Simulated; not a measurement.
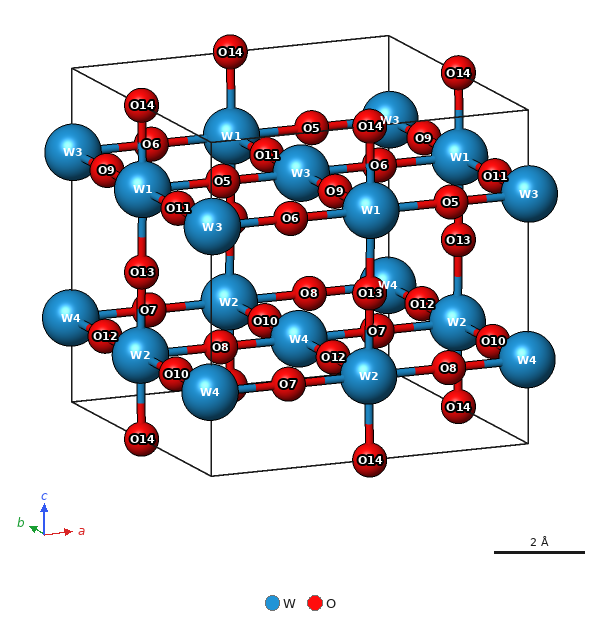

Fig. 1: The structure (ball-and-stick view of the cell 2 times as large as that of the calculation, set on its symmetry axes, seen slightly off an axis; atoms are numbered from 1 in the order of the input). Near neighbours in the crystal (not all of them lie inside the picture): W has 6 O at 1.92 to 1.98 Å; W has 4 O at 1.89 to 1.91 Å; O has 2 W at 1.89 to 1.98 Å.

W2O5: single-point calculation

The run: single-point calculation of W2O5 (Cmcm, 14 atoms in the cell). Method and program: DFT PBE, scalar-relativistic, plane waves, PAW, spin-polarised.

The structure derives from a Materials Project entry. It belongs to a series of runs on one base structure; here: structure listed in a database for this formula (Cmcm, No. 63). Figures and captions count atoms from 1; the log counts them from 0 in places.

Input
```yaml
crystal:
  lattice:
    - [3.860713, -3.865385, 0.0]
    - [3.860713, 3.865385, 0.0]
    - [0.0, 0.0, 7.659966]
  atoms:
    - { symbol: W, position: [0.508016, 0.491984, 0.75] }
    - { symbol: W, position: [0.491984, 0.508016, 0.25] }
    - { symbol: W, position: [0.00828, 0.99172, 0.75] }
    - { symbol: W, position: [0.99172, 0.00828, 0.25] }
    - { symbol: O, position: [0.761032, 0.74488, 0.75] }
    - { symbol: O, position: [0.25512, 0.238968, 0.75] }
    - { symbol: O, position: [0.238968, 0.25512, 0.25] }
    - { symbol: O, position: [0.74488, 0.761032, 0.25] }
    - { symbol: O, position: [0.252523, 0.747477, 0.75] }
    - { symbol: O, position: [0.747477, 0.252523, 0.25] }
    - { symbol: O, position: [0.761968, 0.238032, 0.75] }
    - { symbol: O, position: [0.238032, 0.761968, 0.25] }
    - { symbol: O, position: [0.5, 0.5, 0.5] }
    - { symbol: O, position: [0.5, 0.5, 0.0] }
basis:
  ecutwfc: 420
kpoints:
  mp_grid: { grid: [4, 4, 4] }
hamiltonian:
  xc: pbe
scf:
  occupations: { method: gaussian, width: 0.1 }
  lower_state_search: "off"
output:
  forces: true
  stress: true
  eigenvalues: true
  populations: true
magnetization:
  spin_polarized: true
```

Launched with:
```bash
dft run input.yaml --threads 1 --pin off --max-ram 2560MiB --backend cpu --events-out ev --progress --plain --runs-dir out
```

The program's output
```
band count auto-derived: 80 (N_el = 116.0; filled up to band 58; 72 by the electrons, moments and atoms)
Engine: dft, aarch64-unknown-linux-gnu
Pseudopotentials: kind: paw
Pseudopotential: W, paw, valence charge 14, recommended cutoff 420 eV (normal), W.paw
Pseudopotential: O, paw, valence charge 6, recommended cutoff 420 eV (normal), O.paw
Functional definition: PBE
  parameter kappa = 0.804
  parameter beta = 0.06672455060314922
  exchange = pbe_x(kappa = kappa, mu = beta*pi^2/3)
  correlation = pbe_c(beta = beta)
Crystal: 14 atoms, lattice volume = 228.622 Å³
Basis set: ecut = 420 eV, 4493 PW (Γ), exchange–correlation on 80×80×108 points (8 copies of the dense FFT grid, shifted against one another)
Bands: 80, of which v1, the nominal top of the filled ones, is band 58 counted from 1 (57 counted from 0)
Symmetry: 8 space group operations
Space group: Cmcm (ITA 63), of the structure as read, at distance tolerance 6.1e-5 Å
k-points: 21 of 64
Non-local potential: W, projectors of the file, l = 0: 3, l = 1: 2, l = 2: 2, l = 3: 1
Non-local potential: O, projectors of the file, l = 0: 2, l = 1: 2, l = 2: 1
PAW form: soft (Blöchl's): semilocal exchange-correlation on the pseudo side does not see the compensation charge
PAW one-centre angular grid: W, 590 points (default); XC on 64 Gauss nodes
PAW one-centre angular grid: O, 110 points (default); XC on 64 Gauss nodes
Initial density: superposition of atomic densities (chi_scale 0.1, normalization cell, long waves kept (reshape's long-wave potential 0.05 eV rms))
Initial wavefunctions: pseudopotential atomic-orbital guess
Functional: x = pbe(κ = 0.804, μ = 0.2195149727645171), c = pbe(β = 0.06672455060314922)
SCF iter   1: F=—  HF=-47220.331560 eV  |F-HF|=—  |Δ(HF+E_count)|=         —  Δρ=5.01e-2 (↑5.01e-2 ↓5.01e-2)  dr2=2.39e1  dr2_m=0.00e0  M=0.000 μB ∫|m|=0.000 μB  β_m=0.30  ethr=3.10e-3  ⟨swp⟩=5.1  Hψ=6410  notcnv=0  defer=87
preconditioner: auto → Kerker (q_TF=auto, 2.437 Å⁻¹)  [metal: Δε(μ)=0.068 eV  Ē_g=12.890 eV  σ=0.100 eV  W_gap=0.34  n_scr=48 (ndim 8)  ℏωp=22.5 eV  f_vac=0.129  D(μ)=6.92/eV (n_scr^D=48)]
spin=Collinear: Kerker preconditioning applied to the charge; magnetization (m = ρ↑ − ρ↓) channel mixes plain (no charge-response kernel on spin).
SCF iter   2: F=—  HF=-47215.954305 eV  |F-HF|=—  |Δ(HF+E_count)|=    4.38e0  Δρ=2.20e-2 (↑2.20e-2 ↓2.20e-2)  dr2=3.97e0  dr2_m=0.00e0  M=0.000 μB ∫|m|=0.000 μB  β_m=0.38  ethr=3.10e-3  ⟨swp⟩=2.0  Hψ=2917  notcnv=0  defer=252
SCF iter   3: F=—  HF=-47211.099582 eV  |F-HF|=—  |Δ(HF+E_count)|=    4.85e0  Δρ=2.83e-2 (↑2.70e-2 ↓2.83e-2)  dr2=1.53e0  dr2_m=1.23e0  M=5.200 μB ∫|m|=5.200 μB  ethr=3.10e-3  ⟨swp⟩=2.0  Hψ=2105  notcnv=0  defer=278
Mixer restart at iter 3: flushing history
SCF iter   4: F=—  HF=-47214.669640 eV  |F-HF|=—  |Δ(HF+E_count)|=         —  Δρ=1.88e-2 (↑1.88e-2 ↓1.78e-2)  dr2=7.40e-1  dr2_m=4.15e-1  M=1.911 μB ∫|m|=2.217 μB  β_m=0.38  ethr=1.32e-3  ⟨swp⟩=3.9  Hψ=6930  notcnv=0  defer=548
SCF iter   5: F=—  HF=-47214.842125 eV  |F-HF|=—  |Δ(HF+E_count)|=   1.72e-1  Δρ=1.41e-2 (↑1.39e-2 ↓1.41e-2)  dr2=4.67e-1  dr2_m=2.62e-1  M=1.371 μB ∫|m|=1.781 μB  β_m=0.68  ethr=6.38e-4  ⟨swp⟩=1.5  Hψ=3994  notcnv=0  defer=562
SCF iter   6: F=—  HF=-47215.347746 eV  |F-HF|=—  |Δ(HF+E_count)|=   5.06e-1  Δρ=8.77e-3 (↑8.77e-3 ↓5.31e-3)  dr2=6.26e-1  dr2_m=4.54e-2  M=0.212 μB ∫|m|=0.538 μB  β_m=0.64  ethr=4.02e-4  ⟨swp⟩=2.5  Hψ=5023  notcnv=0  defer=562
SCF iter   7: F=—  HF=-47215.322282 eV  |F-HF|=—  |Δ(HF+E_count)|=   2.55e-2  Δρ=5.24e-3 (↑5.24e-3 ↓3.30e-3)  dr2=1.85e-1  dr2_m=1.67e-2  M=0.145 μB ∫|m|=0.397 μB  β_m=0.82  ethr=4.02e-4  ⟨swp⟩=1.8  Hψ=4003  notcnv=0  defer=548
SCF iter   8: F=—  HF=-47215.327156 eV  |F-HF|=—  |Δ(HF+E_count)|=   4.87e-3  Δρ=2.38e-3 (↑2.18e-3 ↓2.38e-3)  dr2=4.58e-2  dr2_m=2.99e-3  M=0.096 μB ∫|m|=0.230 μB  β_m=0.86  ethr=1.60e-4  ⟨swp⟩=2.0  Hψ=3788  notcnv=0  defer=540
SCF iter   9: F=—  HF=-47215.332556 eV  |F-HF|=—  |Δ(HF+E_count)|=   5.40e-3  Δρ=1.40e-3 (↑1.40e-3 ↓1.07e-3)  dr2=1.52e-2  dr2_m=5.55e-4  M=0.046 μB ∫|m|=0.110 μB  β_m=0.82  ethr=3.94e-5  ⟨swp⟩=2.0  Hψ=4827  notcnv=0  defer=540
Mixer restart at iter 9: flushing history
SCF iter  10: F=—  HF=-47215.335608 eV  |F-HF|=—  |Δ(HF+E_count)|=         —  Δρ=2.97e-4 (↑2.97e-4 ↓2.97e-4)  dr2=9.65e-4  dr2_m=0.00e0  M=0.000 μB ∫|m|=0.000 μB  β_m=0.82  ethr=1.31e-5  ⟨swp⟩=4.4  Hψ=3332  notcnv=0  defer=265
SCF iter  11: F=—  HF=-47215.336635 eV  |F-HF|=—  |Δ(HF+E_count)|=   1.03e-3  Δρ=1.75e-4 (↑1.75e-4 ↓1.75e-4)  dr2=5.75e-4  dr2_m=0.00e0  M=0.000 μB ∫|m|=0.000 μB  β_m=0.89  ethr=8.32e-7  ⟨swp⟩=2.0  Hψ=2415  notcnv=0  defer=265
SCF iter  12: F=—  HF=-47215.337077 eV  |F-HF|=—  |Δ(HF+E_count)|=   4.42e-4  Δρ=1.66e-4 (↑1.66e-4 ↓1.66e-4)  dr2=3.46e-4  dr2_m=0.00e0  M=0.000 μB ∫|m|=0.000 μB  β_m=0.87  ethr=4.96e-7  ⟨swp⟩=2.0  Hψ=2056  notcnv=0  defer=265
SCF iter  13: F=—  HF=-47215.337330 eV  |F-HF|=—  |Δ(HF+E_count)|=   2.53e-4  Δρ=6.73e-5 (↑6.73e-5 ↓6.73e-5)  dr2=4.97e-5  dr2_m=0.00e0  M=0.000 μB ∫|m|=0.000 μB  β_m=0.80  ethr=2.98e-7  ⟨swp⟩=2.0  Hψ=2058  notcnv=0  defer=265
SCF iter  14: F=—  HF=-47215.336858 eV  |F-HF|=—  |Δ(HF+E_count)|=   4.72e-4  Δρ=2.58e-5 (↑2.58e-5 ↓2.58e-5)  dr2=5.94e-6  dr2_m=0.00e0  M=0.000 μB ∫|m|=0.000 μB  β_m=0.85  ethr=4.29e-8  ⟨swp⟩=2.0  Hψ=2502  notcnv=0  defer=265
SCF iter  15: F=—  HF=-47215.336860 eV  |F-HF|=—  |Δ(HF+E_count)|=   1.67e-6  Δρ=5.52e-6 (↑5.52e-6 ↓5.52e-6)  dr2=3.76e-7  dr2_m=0.00e0  M=0.000 μB ∫|m|=0.000 μB  β_m=0.92  ethr=5.12e-9  ⟨swp⟩=2.0  Hψ=2013  notcnv=0  defer=265
SCF iter  16: F=—  HF=-47215.336860 eV  |F-HF|=—  |Δ(HF+E_count)|=   1.73e-7  Δρ=6.06e-6 (↑6.06e-6 ↓6.06e-6)  dr2=3.34e-7  dr2_m=0.00e0  M=0.000 μB ∫|m|=0.000 μB  β_m=0.75  ethr=3.24e-10  ⟨swp⟩=2.0  Hψ=2259  notcnv=0  defer=265
SCF iter  17: F=-47215.336860 eV  HF=-47215.336860 eV  |F-HF|=1.12e-8  |Δ(HF+E_count)|=   3.88e-8  Δρ=1.35e-6 (↑1.35e-6 ↓1.35e-6)  dr2=3.60e-8  dr2_m=0.00e0  M=0.000 μB ∫|m|=0.000 μB  ethr=8.62e-11  ⟨swp⟩=10.8  Hψ=7997  notcnv=0
SCF 1 converged in 17 iterations: F = -47215.336860 eV  dr2 = 3.60e-8
  greatest PAW one-centre occupation: 1.000 electrons in one spin orbital (limit 2), on the W atom at site 1 (counted from 0), in its partial waves of l = 0
```

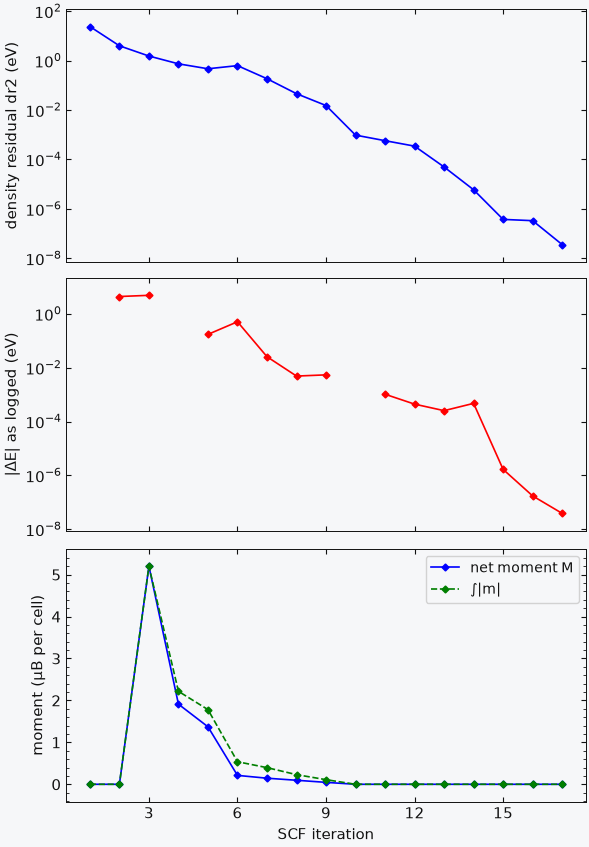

Fig. 2: Convergence of the self-consistent field: density residual dr2, size of the energy change and magnetic moment against the SCF iteration. The residual falls almost steadily, with no more than small rises. The net moment starts and ends at 0.0 μB per cell, with excursions between 0.0 and 5.2 on the way, and ∫|m| falls to zero.

```
SCF converged after 17 iterations
Magnetization: 0.0000 μB (58.0000 up, 58.0000 down)
Absolute magnetization: 0.0000 μB (∫|ρ↑−ρ↓|)
Spin contamination: 0.0000 ħ² per cell (⟨S²⟩ above its minimum at these occupations)
Per-site moments (μB) at R_I (Å): [(0.0, 0.7903474926665304), (0.0, 0.7903474926665304), (0.0, 0.7788769135578751), (0.0, 0.7788769135578751), (0.0, 0.7868572043798702), (0.0, 0.7868572043798698), (0.0, 0.7868572043798698), (0.0, 0.7868572043798702), (0.0, 0.7788769135578751), (0.0, 0.7788769135578751), (0.0, 0.7854748358489998), (0.0, 0.7854748358489998), (0.0, 0.7903474926665304), (0.0, 0.7903474926665304)]
Free energy (F): -47215.336860 eV
Harris-Foulkes:  -47215.336860 eV  (|F-HF|=1.12e-8)
Internal energy: -47215.317228 eV  (E = F + TS)
E sigma→0 (E₀):  -47215.327044 eV
Entropy (-TS):   -0.019632 eV (-1.402 meV/atom)
Fermi energy:    6.730397 eV
--- Per-component energies (eV) ---
  E_band       = -1472.072055
  E_kinetic    = 3508.009151
  E_local      = -10579.559760  (includes V_loc(G=0)·N_el)
  E_nonlocal   = 472.627545
  E_hartree    = 3922.483264
  E_xc         = -1785.456611
  E_vxc        = -1868.954714  (∫ρ·V_xc dr)
  E_paw        = -35824.767775  (= ΣΔE_a)
  E_vpaw       = -849.184543  (= ΣTr[D̂ρ^β])
  E_aug_tail   = 0.023882  (compensation charges beyond the density's cutoff)
  E_ewald      = -6928.676924
  E_smearing   = -0.019632  (= −TS)
  E_closure    = 0.000000  (closes the sum)
  Σ components = -47215.336860   (vs F -47215.336860, Δ=0.00e0)
--- Forces (eV/Å), atoms counted from 1 ---
  atom   1  W      0.00000000    -0.01429140     0.00000000
  atom   2  W     -0.00000000     0.01429140    -0.00000000
  atom   3  W      0.00000000    -0.01269967     0.00000000
  atom   4  W     -0.00000000     0.01269967    -0.00000000
  atom   5  O      0.63783853     0.01203702    -0.00000000
  atom   6  O     -0.63783853     0.01203702    -0.00000000
  atom   7  O     -0.63783853    -0.01203702     0.00000000
  atom   8  O      0.63783853    -0.01203702     0.00000000
  atom   9  O     -0.00000000     0.50504818     0.00000000
  atom  10  O      0.00000000    -0.50504818    -0.00000000
  atom  11  O      0.00000000    -0.22973376    -0.00000000
  atom  12  O     -0.00000000     0.22973376     0.00000000
  atom  13  O      0.00000000    -0.00000000    -0.00000000
  atom  14  O      0.00000000     0.00000000    -0.00000000
  max |Σ_I F_I| component: 2.22e-16 eV/Å
--- Stress (GPa, compression-positive) ---
       -8.216488       0.000000      -0.000000
        0.000000      -8.397318      -0.000000
       -0.000000      -0.000000      -6.477079
  P = ⅓ Tr σ = -7.6970 GPa (-76.970 kbar)
--- Band table (eV; the first three rows and the last of 42) ---
  k-point 0 ↑: bands = ["-69.4753", "-69.4751", "-69.0866", "-69.0863", "-33.7148", "-33.7055", "-33.7019", "-33.6876", "-33.6841", "-33.6439", "-33.4258", "-33.4244", "-33.4169", "-33.4154", "-33.0708", "-33.0527", "-13.2517", "-13.0240", "-12.7174", "-12.5348", "-12.5148", "-11.5077", "-11.4451", "-11.4275", "-11.4151", "-11.3969", "-1.8556", "-1.7562", "-1.7418", "-1.5408", "-1.4776", "-0.1456", "-0.0512", "0.2347", "0.2568", "1.7286", "1.7489", "2.0186", "2.0220", "2.1483", "2.2276", "2.3209", "2.3252", "3.0232", "3.0759", "3.4089", "3.4170", "3.4509", "3.4689", "3.7261", "3.8885", "3.8922", "3.9024", "3.9078", "4.5868", "4.8883", "4.9002", "5.9463", "5.9997", "6.0743", "6.0830", "7.5578", "7.5935", "7.6727", "9.2366", "9.2440", "10.0827", "10.0982", "10.4459", "10.4606", "10.4647", "10.4754", "10.6566", "10.9275", "11.9223", "13.4705", "14.2104", "14.6494", "14.6530", "15.4588"]
  k-point 1 ↑: bands = ["-69.4753", "-69.4751", "-69.0866", "-69.0864", "-33.7050", "-33.7045", "-33.7024", "-33.6870", "-33.6846", "-33.6543", "-33.4255", "-33.4246", "-33.4167", "-33.4156", "-33.0681", "-33.0554", "-13.1826", "-13.0379", "-12.6074", "-12.5318", "-12.5178", "-11.7446", "-11.4408", "-11.4228", "-11.4195", "-11.4014", "-1.7543", "-1.7459", "-1.5476", "-1.5367", "-1.2246", "-0.1324", "-0.0654", "0.3850", "0.4035", "1.3603", "1.3841", "1.6016", "2.1342", "2.1353", "2.2906", "2.2932", "2.3162", "3.0381", "3.1019", "3.1510", "3.3952", "3.4070", "3.4907", "3.6847", "3.8889", "3.8930", "3.8998", "3.9050", "4.8902", "4.8986", "4.9241", "5.9537", "5.9902", "6.3841", "6.3915", "6.8560", "7.4621", "7.5362", "9.2794", "9.2836", "9.8500", "9.8658", "10.4490", "10.4621", "10.4640", "10.4736", "11.3676", "11.3910", "12.4019", "13.5296", "14.3816", "14.9768", "14.9779", "14.9896"]
  k-point 2 ↑: bands = ["-69.4752", "-69.4752", "-69.0865", "-69.0865", "-33.7037", "-33.7037", "-33.6861", "-33.6861", "-33.6793", "-33.6793", "-33.4251", "-33.4251", "-33.4162", "-33.4162", "-33.0617", "-33.0617", "-13.0858", "-13.0858", "-12.5249", "-12.5249", "-12.2346", "-12.2346", "-11.4302", "-11.4302", "-11.4121", "-11.4121", "-1.7500", "-1.7500", "-1.5289", "-1.5289", "-0.0994", "-0.0994", "0.1264", "0.1264", "0.8012", "0.8012", "0.8385", "0.8385", "2.2243", "2.2243", "2.2247", "2.2247", "2.5753", "2.5753", "3.2701", "3.2701", "3.3071", "3.3071", "3.5863", "3.5863", "3.8931", "3.8931", "3.8979", "3.8979", "4.8942", "4.8942", "5.7523", "5.7523", "5.9717", "5.9717", "7.0104", "7.0104", "7.0624", "7.0624", "9.4681", "9.4681", "9.4758", "9.4758", "10.4554", "10.4554", "10.4692", "10.4692", "11.7770", "11.7770", "13.6927", "13.6927", "14.7264", "14.7264", "14.8426", "14.8426"]
  k-point 20 ↓: bands = ["-69.4752", "-69.4752", "-69.0865", "-69.0865", "-33.7046", "-33.7046", "-33.6869", "-33.6869", "-33.6793", "-33.6793", "-33.4244", "-33.4244", "-33.4156", "-33.4156", "-33.0618", "-33.0618", "-12.8197", "-12.8197", "-12.7759", "-12.7759", "-12.2116", "-12.2116", "-11.4603", "-11.4603", "-11.4426", "-11.4426", "-1.7258", "-1.7258", "-1.6032", "-1.6032", "0.1349", "0.1349", "0.7309", "0.7309", "0.7695", "0.7695", "1.5580", "1.5580", "1.8942", "1.8942", "2.5976", "2.5976", "2.5987", "2.5987", "2.9157", "2.9157", "3.0561", "3.0561", "3.0604", "3.0604", "3.2861", "3.2861", "3.3787", "3.3787", "3.4106", "3.4106", "5.7757", "5.7757", "7.0426", "7.0426", "7.0966", "7.0966", "8.8031", "8.8031", "9.3966", "9.3966", "9.4489", "9.4489", "9.4574", "9.4574", "11.4519", "11.4519", "11.7144", "11.7144", "13.8492", "13.8492", "13.9623", "13.9623", "14.1409", "14.1409"]
--- Löwdin populations: 14 sites ---
  site symbol       q [e]    m [muB]
     0      W     12.2018     0.0000
     1      W     12.2018     0.0000
     2      W     12.6285     0.0000
     3      W     12.6285     0.0000
     4      O      6.5886     0.0000
     5      O      6.5886     0.0000
     6      O      6.5886     0.0000
     7      O      6.5886     0.0000
     8      O      6.5846     0.0000
     9      O      6.5846     0.0000
    10      O      6.5948     0.0000
    11      O      6.5948     0.0000
    12      O      6.5586     0.0000
    13      O      6.5586     0.0000
  spilling = 0.004387 (of n_electrons = 116.000000)
```

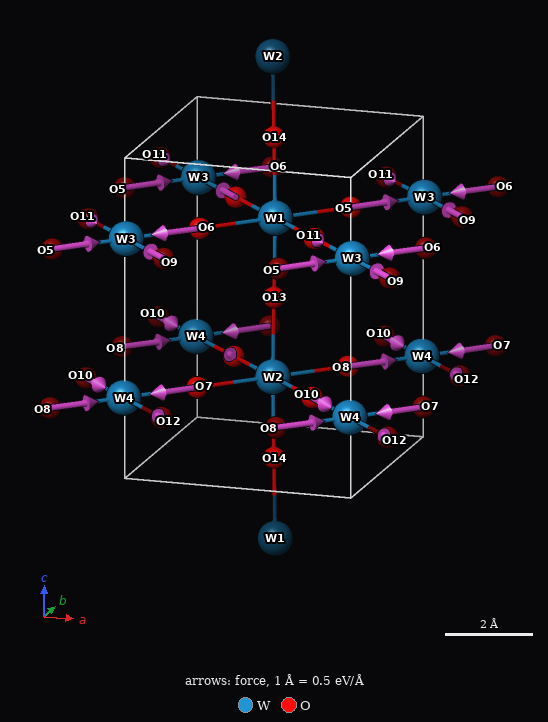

Fig. 3: Forces on the atoms as pink arrows (ball-and-stick view of the cell of the calculation, seen slightly off an axis; neighbours outside the cell are drawn fainter; atoms are numbered from 1 in the order of the input); the smallest are left out. The largest act on O5, O6, O7, O8 (0.64 eV/Å); O9, O10 (0.51 eV/Å); O11, O12 (0.23 eV/Å). The geometry is not a stationary point of this energy.

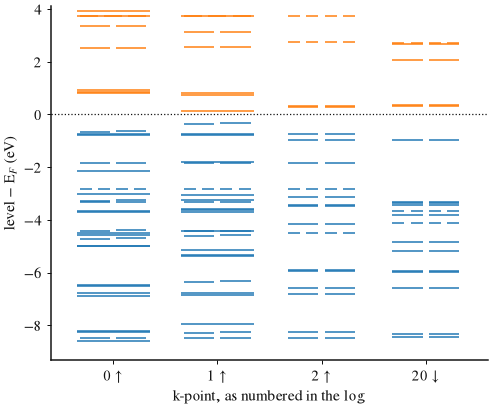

Fig. 4: Kohn–Sham levels near the Fermi level (dotted) at the few k-points that the log prints; levels within 0.02 eV of each other stand side by side. The system is metallic on the full mesh.

Results in brief

```csv
quantity,value
outcome,converged
space group (tolerance 0.01 Å),Cmcm (63)
electrons treated,116
free energy,−47215.3369 eV
Fermi energy,6.730 eV
gap on the k-point mesh,none (metallic)
net moment of the cell,0.00 μB
integrated absolute moment,0.00 μB
pressure,−7.70 GPa
largest force (length of the vector),0.638 eV/Å
hardware,"1 thread of Arm Neoverse V1, 24 GiB of memory available, shared host"
wall time,60 s
peak memory,0.82 GiB
```

Notes

The program warns: spin is on but no starting moments are given. Spin–orbit coupling is left out, which matters for W. The cell is under a tension of 7.7 GPa at this level, so it is not at its equilibrium volume.
